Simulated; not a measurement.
# Heat capacity of Tc from its phonons

Tc, hexagonal, space group P6₃/mmc (No. 194); a = 2.723 Å and c = 4.360 Å. The phonons behind the curve were computed with PBEsol by density-functional perturbation theory on 6 × 6 × 4 wavevectors, at the computed lattice constants.

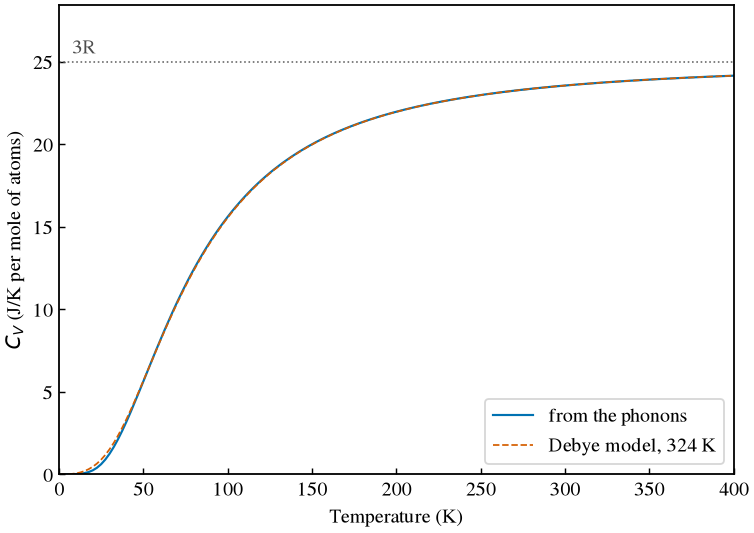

At 300 K the heat capacity is 23.5 J/K per mole of atoms, 94 % of the classical 3R = 24.9. Half of 3R is reached at 80 K and 90 % at 220 K. The highest phonon frequency is 245 cm⁻¹, which corresponds to 353 K: far below that temperature the stiffest modes are hardly excited. The dashed line is a Debye model with 324 K, taken from the second moment of the spectrum. It departs most near 28 K, where it is 0.3 J/K higher than the sum over the computed modes. The calculation is harmonic and at constant volume, so a measured heat capacity at constant pressure lies somewhat higher at high temperature.

Cost of the run (DFPT phonons, PBEsol, Tc, 2 atoms, k-mesh 18×18×12, cutoff 500 eV, q-mesh 6×6×4): 10 min of wall time on 4 threads of Intel Xeon 6975P-C (Granite Rapids), shared host.
